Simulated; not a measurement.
**CH₃BSe: one molecule under many settings**

Aim: run CH₃BSe under a spread of inputs, and see what each costs and gives.

Program: an electronic-structure code, Gaussian basis. Level of theory: the settings change from run to run. These are calculated values, not measurements.

## 1. The relaxed structure

The structure was relaxed beforehand with PBE0-D4 in a triple-zeta def2 set.

6 atoms, charge 0, spin multiplicity 1.

Atoms are counted from 1 here; the program's logs count them from 0.

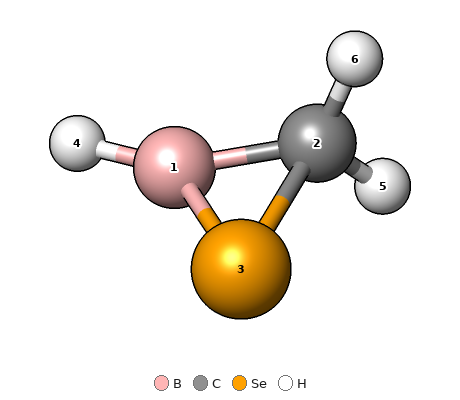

The geometry (boron pink, carbon grey, selenium orange, hydrogen white); atoms are numbered from 1 in the order of the file.

## 2. CCSD/6-31G

Options: high accuracy, the search for lower states set to full.

File in.yaml:

```yaml
crystal:
  periodic: [false, false, false]
  atoms:
    - {symbol: B, position_ang: [-0.553537, -0.632304, -0.316633]}
    - {symbol: C, position_ang: [0.259346, 0.576989, 0.133639]}
    - {symbol: Se, position_ang: [1.007850, -1.258039, 0.526724]}
    - {symbol: H, position_ang: [-1.531492, -1.028020, -0.850623]}
    - {symbol: H, position_ang: [0.863550, 1.144519, -0.568000]}
    - {symbol: H, position_ang: [-0.003616, 1.132855, 1.028793]}
basis:
  gaussian: {orbitals: 6-31G}
hamiltonian: {xc: {name: HF}}
correlation: {method: ccsd}
accuracy: high
scf: {lower_state_search: full}
```

Command:

```
> dft run in.yaml --threads 2 --pin off --events-out ev --progress --plain --max-ram 4352MiB
```

The program printed, shortened:

```text
Functional definition: HF
  name "HF"
  cite "Fock, Z. Phys. 61, 126 (1930) doi:10.1007/BF01340294"
  parent pbe
[...]
1109 factors; integrals over basis functions are off by at most 4.4e-9 eV
[...]
mean field -67041.42338476 eV, -2463.7268670810 hartree, gradient 3.2e-8 eV, S^2 0.000000; 0 other end points of the search recorded, 0 dependent functions left out
11 core orbitals not correlated: weight in the atoms' cores, before any rotation towards them, 1.000 or more for the frozen orbitals, at most 0.000 for the correlated occupied ones
reference -67041.42338476 eV, -2463.7268670810 hartree; 13, 13 occupied and 29, 29 virtual orbitals, 1109 factors
second order -9.27251561 eV of doubles, -0.00000000 eV of singles
cycle   1  -9.33711820 eV  change   -6.5e-2 eV  update   9.6e-2
[...]
cycle  21  -9.72315006 eV  change    1.7e-9 eV  update  6.3e-10
Total energy: -67051.14653482 eV, -2464.0841862551 hartree
```

Wall time 2.4 s (2 threads of AMD EPYC 7B13, shared host).

T1 0.019.

## 3. B3LYP/STO-3G

This run has the search for lower states set to off.

Changes to in.yaml since step 2:

```diff
@@ -10,6 +10,4 @@
 basis:
-  gaussian: {orbitals: 6-31G}
-hamiltonian: {xc: {name: HF}}
-correlation: {method: ccsd}
-accuracy: high
-scf: {lower_state_search: full}
+  gaussian: {orbitals: STO-3G}
+hamiltonian: {xc: {name: B3LYP}}
+scf: {lower_state_search: off}
```

Same command.

The program printed, shortened:

```text
Functional definition: B3LYP
  name "B3LYP"
  cite "Stephens, Devlin, Chabalowski & Frisch, J. Phys. Chem. 98, 11623 (1994) doi:10.1021/j100096a001"
  cite "Becke, Phys. Rev. A 38, 3098 (1988) doi:10.1103/PhysRevA.38.3098"
  cite "Lee, Yang & Parr, Phys. Rev. B 37, 785 (1988) doi:10.1103/PhysRevB.37.785"
  cite "Vosko, Wilk & Nusair, Can. J. Phys. 58, 1200 (1980) doi:10.1139/p80-159"
[...]
352 factors; integrals over basis functions are off by at most 7.6e-5 eV
[...]
mean field -66364.01055850 eV, -2438.8324048830 hartree, gradient 1.3e-6 eV, S^2 0.000000; 0 other end points of the search recorded, 0 dependent functions left out
reference -66364.01072199 eV, -2438.8324108909 hartree; 24, 24 occupied and 7, 7 virtual orbitals, 352 factors
Total energy: -66364.01072199 eV, -2438.8324108909 hartree
Checks for a lower state left out: stability, starts, cluster_reference, orbital_swaps, neighbouring_geometries, increment
```

It took 0.25 s on 2 threads of AMD EPYC 7B13, shared host.

## 4. PBE-QIDH/cc-pVDZ

Options: coordinates scaled by 1.12, high accuracy.

File in.yaml:

```yaml
crystal:
  periodic: [false, false, false]
  atoms:
    - {symbol: B, position_ang: [-0.619961, -0.708181, -0.354629]}
    - {symbol: C, position_ang: [0.290467, 0.646228, 0.149676]}
    - {symbol: Se, position_ang: [1.128792, -1.409004, 0.589930]}
    - {symbol: H, position_ang: [-1.715271, -1.151382, -0.952698]}
    - {symbol: H, position_ang: [0.967176, 1.281862, -0.636160]}
    - {symbol: H, position_ang: [-0.004050, 1.268798, 1.152248]}
basis:
  gaussian: {orbitals: cc-pVDZ}
hamiltonian: {xc: {name: PBE-QIDH}}
accuracy: high
output: {forces: true}
```

Same command.

The program printed, shortened:

```text
Functional definition: PBE-QIDH
  name "PBE-QIDH"
  cite "Brémond, Sancho-García, Pérez-Jiménez & Adamo, J. Chem. Phys. 141, 031101 (2014) doi:10.1063/1.4890314"
  cite "Perdew, Burke & Ernzerhof, Phys. Rev. Lett. 77, 3865 (1996) doi:10.1103/PhysRevLett.77.3865"
[...]
1549 factors; integrals over basis functions are off by at most 4.6e-9 eV
[...]
mean field -67084.39262470 eV, -2465.3059575232 hartree, gradient 1.2e-8 eV, S^2 0.000000; 0 other end points of the search recorded, 0 dependent functions left out
11 core orbitals not correlated: weight in the atoms' cores, before any rotation towards them, 1.000 or more for the frozen orbitals, at most 0.000 for the correlated occupied ones
reference -67084.39262554 eV, -2465.3059575539 hartree; 13, 13 occupied and 46, 46 virtual orbitals, 1549 factors
second order -11.50134174 eV of doubles, -0.00000000 eV of singles
[...]
Total energy: -67088.22640612 eV, -2465.4468463916 hartree
Atom 0 at    -0.619961    -0.708181    -0.354629 Å, force     2.121881     0.906700     1.158845 eV/Å
Atom 1 at     0.290467     0.646228     0.149676 Å, force    -0.459412    -0.701312    -0.254708 eV/Å
Atom 2 at     1.128792    -1.409004     0.589930 Å, force    -3.007874     2.540195    -1.614889 eV/Å
Atom 3 at    -1.715271    -1.151382    -0.952698 Å, force     2.173062     0.864124     1.186456 eV/Å
Atom 4 at     0.967176     1.281862    -0.636160 Å, force    -1.665937    -1.821727     2.067720 eV/Å
Atom 5 at    -0.004050     1.268798     1.152248 Å, force     0.838280    -1.787979    -2.543423 eV/Å
Dipole moment:    -0.179349     0.262587    -0.095479 e Å
```

It took 9 s on 2 threads of AMD EPYC 7B13, shared host.

Largest force 4.255 eV/Å, dipole 1.59 D.

## 5. B3LYP5/def2-SVPD

File in.yaml:

```yaml
crystal:
  periodic: [false, false, false]
  atoms:
    - {symbol: B, position_ang: [-0.553537, -0.632304, -0.316633]}
    - {symbol: C, position_ang: [0.259346, 0.576989, 0.133639]}
    - {symbol: Se, position_ang: [1.007850, -1.258039, 0.526724]}
    - {symbol: H, position_ang: [-1.531492, -1.028020, -0.850623]}
    - {symbol: H, position_ang: [0.863550, 1.144519, -0.568000]}
    - {symbol: H, position_ang: [-0.003616, 1.132855, 1.028793]}
basis:
  gaussian: {orbitals: def2-SVPD}
hamiltonian: {xc: {name: B3LYP5}}
output: {forces: true}
```

Same command.

The program printed, shortened:

```text
Functional definition: B3LYP5
  name "B3LYP5"
  cite "Stephens, Devlin, Chabalowski & Frisch, J. Phys. Chem. 98, 11623 (1994) doi:10.1021/j100096a001"
  cite "Becke, Phys. Rev. A 38, 3098 (1988) doi:10.1103/PhysRevA.38.3098"
  cite "Lee, Yang & Parr, Phys. Rev. B 37, 785 (1988) doi:10.1103/PhysRevB.37.785"
  cite "Vosko, Wilk & Nusair, Can. J. Phys. 58, 1200 (1980) doi:10.1139/p80-159"
[...]
1029 factors; integrals over basis functions are off by at most 9.2e-4 eV
[...]
mean field -67098.19806193 eV, -2465.8132979837 hartree, gradient 4.2e-5 eV, S^2 0.000000; 0 other end points of the search recorded, 0 dependent functions left out
[...]
reference -67098.19830359 eV, -2465.8133068645 hartree; 24, 24 occupied and 81, 81 virtual orbitals, 1029 factors
Total energy: -67098.19830359 eV, -2465.8133068645 hartree
Atom 0 at    -0.553537    -0.632304    -0.316633 Å, force    -0.148752     0.047276    -0.080502 eV/Å
Atom 1 at     0.259346     0.576989     0.133639 Å, force    -0.139848     0.128991    -0.075182 eV/Å
Atom 2 at     1.007850    -1.258039     0.526724 Å, force     0.372811    -0.487734     0.198918 eV/Å
Atom 3 at    -1.531492    -1.028020    -0.850623 Å, force    -0.147735    -0.060655    -0.080652 eV/Å
Atom 4 at     0.863550     1.144519    -0.568000 Å, force     0.140102     0.187458    -0.180866 eV/Å
Atom 5 at    -0.003616     1.132855     1.028793 Å, force    -0.076579     0.184664     0.218283 eV/Å
Dipole moment:    -0.066766     0.200472    -0.034793 e Å
```

Wall time 2 s (2 threads of AMD EPYC 7B13, shared host).

Largest force 0.645 eV/Å, dipole 1.03 D.

## 6. PBE/def2-SVP

Options: multiplicity 3, a grid of angular degree 47, high accuracy.

Changes to in.yaml since step 5:

```diff
@@ -10,4 +10,6 @@
 basis:
-  gaussian: {orbitals: def2-SVPD}
-hamiltonian: {xc: {name: B3LYP5}}
+  gaussian: {orbitals: def2-SVP, final_grid: {core_spheres: 20, valence_spheres: 16, degree: 47}}
+magnetization: {spin_polarized: true, initial_magnetization: 2}
+hamiltonian: {xc: {name: PBE}}
+accuracy: high
 output: {forces: true}
```

Launched as before.

The program printed, shortened:

```text
Functional definition: PBE
  name "PBE"
  cite "Perdew, Burke & Ernzerhof, Phys. Rev. Lett. 77, 3865 (1996) doi:10.1103/PhysRevLett.77.3865"
  parent pbe
[...]
1596 factors; integrals over basis functions are off by at most 4.9e-9 eV
[...]
mean field -67085.90421969 eV, -2465.3615076147 hartree, gradient 4.0e-8 eV, S^2 2.006714; 8 other end points of the search recorded, 0 dependent functions left out
[...]
reference -67085.90422250 eV, -2465.3615077179 hartree; 25, 23 occupied and 50, 52 virtual orbitals, 1596 factors
Total energy: -67085.90422250 eV, -2465.3615077179 hartree
Atom 0 at    -0.553537    -0.632304    -0.316633 Å, force    -2.922341     1.336137    -1.577215 eV/Å
Atom 1 at     0.259346     0.576989     0.133639 Å, force    -0.759169    -1.479908    -0.423293 eV/Å
Atom 2 at     1.007850    -1.258039     0.526724 Å, force     2.920279    -0.480420     1.582373 eV/Å
Atom 3 at    -1.531492    -1.028020    -0.850623 Å, force    -0.337060    -0.342772    -0.185569 eV/Å
Atom 4 at     0.863550     1.144519    -0.568000 Å, force     0.924347     0.488473    -0.389091 eV/Å
Atom 5 at    -0.003616     1.132855     1.028793 Å, force     0.173945     0.478490     0.992795 eV/Å
Dipole moment:     0.454317     0.061180     0.247167 e Å
```

Wall time 5.5 s (2 threads of AMD EPYC 7B13, shared host).

Largest force 3.580 eV/Å, dipole 2.50 D, ⟨S²⟩ 2.007.

## 7. SPW92/cc-pVTZ

This run has atoms shaken by 0.15 Å, high accuracy, the search for lower states set to off.

File in.yaml:

```yaml
crystal:
  periodic: [false, false, false]
  atoms:
    - {symbol: B, position_ang: [-0.645287, -0.830696, -0.450172]}
    - {symbol: C, position_ang: [0.199854, 0.677311, -0.192241]}
    - {symbol: Se, position_ang: [0.875541, -1.387418, 0.399551]}
    - {symbol: H, position_ang: [-1.691396, -0.946589, -0.953114]}
    - {symbol: H, position_ang: [0.933617, 1.224124, -0.519580]}
    - {symbol: H, position_ang: [0.058474, 0.693200, 1.012572]}
basis:
  gaussian: {orbitals: cc-pVTZ}
hamiltonian: {xc: {name: SPW92}}
accuracy: high
scf: {lower_state_search: off}
```

Launched as before.

The program printed, shortened:

```text
Functional definition: SPW92
  name "SPW92"
  cite "Dirac, Proc. Camb. Phil. Soc. 26, 376 (1930) doi:10.1017/S0305004100016108"
  cite "Slater, Phys. Rev. 81, 385 (1951) doi:10.1103/PhysRev.81.385"
  cite "Perdew & Wang, Phys. Rev. B 45, 13244 (1992) doi:10.1103/PhysRevB.45.13244"
[...]
2422 factors; integrals over basis functions are off by at most 4.3e-9 eV
[...]
mean field -67000.24840465 eV, -2462.2137144714 hartree, gradient 2.0e-8 eV, S^2 0.000000; 0 other end points of the search recorded, 0 dependent functions left out
reference -67000.24840757 eV, -2462.2137145787 hartree; 24, 24 occupied and 121, 121 virtual orbitals, 2422 factors
Total energy: -67000.24840757 eV, -2462.2137145787 hartree
Checks for a lower state left out: stability, starts, cluster_reference, orbital_swaps, neighbouring_geometries, increment
```

It took 5.5 s on 2 threads of AMD EPYC 7B13, shared host; peak memory 0.38 GiB.

## 8. B97/def2-mTZVPP

File in.yaml:

```yaml
crystal:
  periodic: [false, false, false]
  atoms:
    - {symbol: B, position_ang: [-0.553537, -0.632304, -0.316633]}
    - {symbol: C, position_ang: [0.259346, 0.576989, 0.133639]}
    - {symbol: Se, position_ang: [1.007850, -1.258039, 0.526724]}
    - {symbol: H, position_ang: [-1.531492, -1.028020, -0.850623]}
    - {symbol: H, position_ang: [0.863550, 1.144519, -0.568000]}
    - {symbol: H, position_ang: [-0.003616, 1.132855, 1.028793]}
basis:
  gaussian: {orbitals: def2-mTZVPP}
hamiltonian: {xc: {name: B97}}
output: {forces: true}
```

The command is unchanged.

The program printed, shortened:

```text
Functional definition: B97
  name "B97"
  cite "Becke, J. Chem. Phys. 107, 8554 (1997) doi:10.1063/1.475007"
[...]
      + integral(e_c_pw_opposite_spin*poly(b97_u_opposite, cos0, cos1, cos2))
825 factors; integrals over basis functions are off by at most 8.5e-4 eV
[...]
mean field -67108.14003780 eV, -2466.1786588581 hartree, gradient 3.3e-5 eV, S^2 0.000000; 0 other end points of the search recorded, 0 dependent functions left out
[...]
reference -67108.14005959 eV, -2466.1786596588 hartree; 24, 24 occupied and 65, 65 virtual orbitals, 825 factors
Total energy: -67108.14005959 eV, -2466.1786596588 hartree
Atom 0 at    -0.553537    -0.632304    -0.316633 Å, force    -0.312615    -0.029310    -0.170048 eV/Å
Atom 1 at     0.259346     0.576989     0.133639 Å, force    -0.136832     0.372643    -0.071758 eV/Å
Atom 2 at     1.007850    -1.258039     0.526724 Å, force     0.386392    -0.518594     0.206067 eV/Å
Atom 3 at    -1.531492    -1.028020    -0.850623 Å, force     0.036533     0.020516     0.020010 eV/Å
Atom 4 at     0.863550     1.144519    -0.568000 Å, force     0.036791     0.077631    -0.035539 eV/Å
Atom 5 at    -0.003616     1.132855     1.028793 Å, force    -0.010269     0.077114     0.051268 eV/Å
Dipole moment:    -0.083701     0.210916    -0.043914 e Å
```

Run time: 2.9 s. Hardware: 2 threads of AMD EPYC 7B13, shared host.

Largest force 0.679 eV/Å, dipole 1.11 D.

## 9. rPW86-PBE/def2-TZVPD

Options: density fitting with cc-pVTZ-jkfit, the search for lower states set to off.

Changes to in.yaml since step 8:

```diff
@@ -10,4 +10,4 @@
 basis:
-  gaussian: {orbitals: def2-mTZVPP}
-hamiltonian: {xc: {name: B97}}
-output: {forces: true}
+  gaussian: {orbitals: def2-TZVPD, fitting: {mean_field: cc-pVTZ-jkfit}}
+hamiltonian: {xc: {name: rPW86-PBE}}
+scf: {lower_state_search: off}
```

Same command.

The program printed, shortened:

```text
Functional definition: rPW86-PBE
  name "rPW86-PBE"
  cite "Murray, Lee & Langreth, J. Chem. Theory Comput. 5, 2754 (2009) doi:10.1021/ct900365q"
  cite "Perdew, Burke & Ernzerhof, Phys. Rev. Lett. 77, 3865 (1996) doi:10.1103/PhysRevLett.77.3865"
  parent pbe
[...]
455 factors; integrals over basis functions are off by at most 3.2e-1 eV
[...]
mean field -67138.99466742 eV, -2467.3125455826 hartree, gradient 2.1e-6 eV, S^2 0.000000; 0 other end points of the search recorded, 0 dependent functions left out
reference -67138.99479214 eV, -2467.3125501661 hartree; 24, 24 occupied and 134, 134 virtual orbitals, 455 factors
Total energy: -67138.99479214 eV, -2467.3125501661 hartree
Checks for a lower state left out: stability, starts, cluster_reference, orbital_swaps, neighbouring_geometries, increment
```

It took 1.8 s on 2 threads of AMD EPYC 7B13, shared host.

## 10. wPBEh/cc-pVTZ

This run has charge -1, multiplicity 2.

Changes to in.yaml since step 9:

```diff
@@ -10,4 +10,6 @@
 basis:
-  gaussian: {orbitals: def2-TZVPD, fitting: {mean_field: cc-pVTZ-jkfit}}
-hamiltonian: {xc: {name: rPW86-PBE}}
-scf: {lower_state_search: off}
+  gaussian: {orbitals: cc-pVTZ}
+total_charge: -1
+magnetization: {spin_polarized: true, initial_magnetization: 1}
+hamiltonian: {xc: {name: wPBEh}}
+output: {forces: true}
```

The command is unchanged.

The program printed, shortened:

```text
Functional definition: wPBEh
  name "wPBEh"
  cite "Heyd, Scuseria & Ernzerhof, J. Chem. Phys. 118, 8207 (2003) doi:10.1063/1.1564060"
  cite "Krukau, Vydrov, Izmaylov & Scuseria, J. Chem. Phys. 125, 224106 (2006) doi:10.1063/1.2404663"
  cite "Heyd & Scuseria, J. Chem. Phys. 120, 7274 (2004) doi:10.1063/1.1668634"
  cite "Ernzerhof & Perdew, J. Chem. Phys. 109, 3313 (1998) doi:10.1063/1.476928"
  cite "Perdew, Burke & Ernzerhof, Phys. Rev. Lett. 77, 3865 (1996) doi:10.1103/PhysRevLett.77.3865"
  parent pbe
[...]
984 factors; their error is unknown
73 factors; integrals over basis functions are off by at most 4.1e-7 eV
[...]
mean field -67102.44099169 eV, -2465.9692227765 hartree, gradient 3.4e-5 eV, S^2 0.755519; 3 other end points of the search recorded, 0 dependent functions left out
[...]
reference -67102.44102626 eV, -2465.9692240471 hartree; 25, 24 occupied and 120, 121 virtual orbitals, 984 factors
Total energy: -67102.44102626 eV, -2465.9692240471 hartree
Atom 0 at    -0.553537    -0.632304    -0.316633 Å, force    -2.018545     0.419953    -1.093099 eV/Å
Atom 1 at     0.259346     0.576989     0.133639 Å, force    -0.205633    -0.175732    -0.113127 eV/Å
Atom 2 at     1.007850    -1.258039     0.526724 Å, force     1.879347    -0.402217     1.017661 eV/Å
Atom 3 at    -1.531492    -1.028020    -0.850623 Å, force    -0.179879    -0.097537    -0.098423 eV/Å
Atom 4 at     0.863550     1.144519    -0.568000 Å, force     0.327703     0.128594     0.023097 eV/Å
Atom 5 at    -0.003616     1.132855     1.028793 Å, force     0.197006     0.126939     0.263891 eV/Å
Dipole moment:     0.525989     0.024603     0.285821 e Å
```

Run time: 8 s. Hardware: 2 threads of AMD EPYC 7B13, shared host; peak memory 0.43 GiB.

Largest force 2.334 eV/Å, ⟨S²⟩ 0.756.

## 11. All runs side by side

```csv
level,charge,multiplicity,geometry,functions,energy (eV),time
CCSD/6-31G,0,1,relaxed,53,-67051.147,2.4 s
B3LYP/STO-3G,0,1,relaxed,31,-66364.011,0.25 s
PBE-QIDH/cc-pVDZ,0,1,scaled,70,-67088.226,9 s
B3LYP5/def2-SVPD,0,1,relaxed,105,-67098.198,2 s
PBE/def2-SVP,0,3,relaxed,75,-67085.904,5.5 s
SPW92/cc-pVTZ,0,1,shaken,145,-67000.248,5.5 s
B97/def2-mTZVPP,0,1,relaxed,89,-67108.140,2.9 s
rPW86-PBE/def2-TZVPD,0,1,relaxed,158,-67138.995,1.8 s
wPBEh/cc-pVTZ,-1,2,relaxed,145,-67102.441,8 s
```

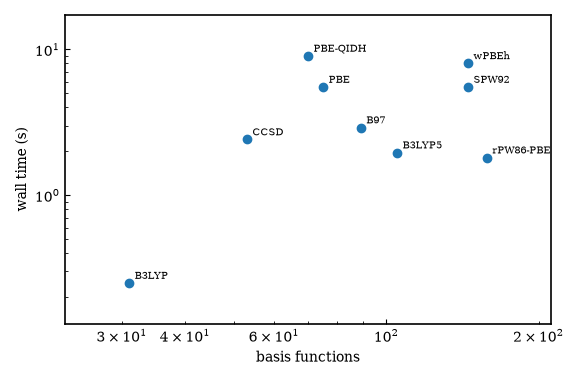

Wall time against the number of basis functions (shared host).

## 12. Summary of results

| quantity | value |
| --- | --- |
| runs | 9 |
| quickest | B3LYP/STO-3G, 0.25 s |
| slowest | PBE-QIDH/cc-pVDZ, 9 s |
| spread of total energies, same state and geometry | 775.0 eV |
| dipole, same state and geometry | 1.03 to 1.11 D |

What this shows: PBE-QIDH/cc-pVDZ took 36 times as long as B3LYP/STO-3G. The jobs differ in tasks and options as well as level. The totals spread over 775 eV; they can't be compared across methods or bases. At the PBE0-D4/def2-TZVP geometry and in the same state, runs without warnings or point charges leave forces up to 0.68 eV/Å (B97/def2-mTZVPP), against 4.3 eV/Å where the atoms were moved.
